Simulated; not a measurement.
# LiLaO₂: crystal structure

LiLaO₂ (space group P2₁/c, No. 14), a = 5.830 Å, b = 6.159 Å, c = 5.840 Å and β = 102.4°. Cell and atoms were relaxed with PBEsol.

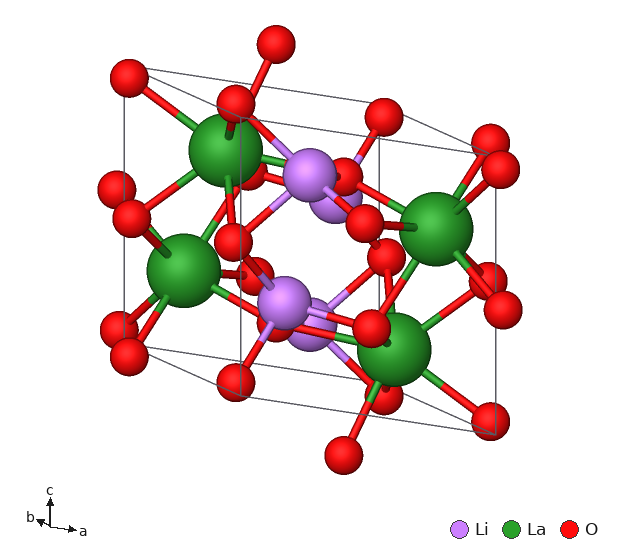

Thin lines mark the conventional cell. Atoms beyond the cell are drawn where they complete the neighbours of those inside.

Each Li has four O neighbours, two at 1.91–1.99 Å and two at 2.13 Å. Around each La lie seven O, 2.41–2.54 Å away. The bonds link all atoms into one three-dimensional net.

With 4 formula units in a cell of 204.8 Å³ the density is 5.77 g/cm³. Whether LiLaO₂ takes this structure at room conditions isn't tested here.

Cost of the run (cell relaxation, PBEsol, LiLaO2, 16 atoms, k-mesh 5×5×5, cutoff 420 eV): 3.2 min of wall time on 2 threads of Arm Neoverse V2, shared host.
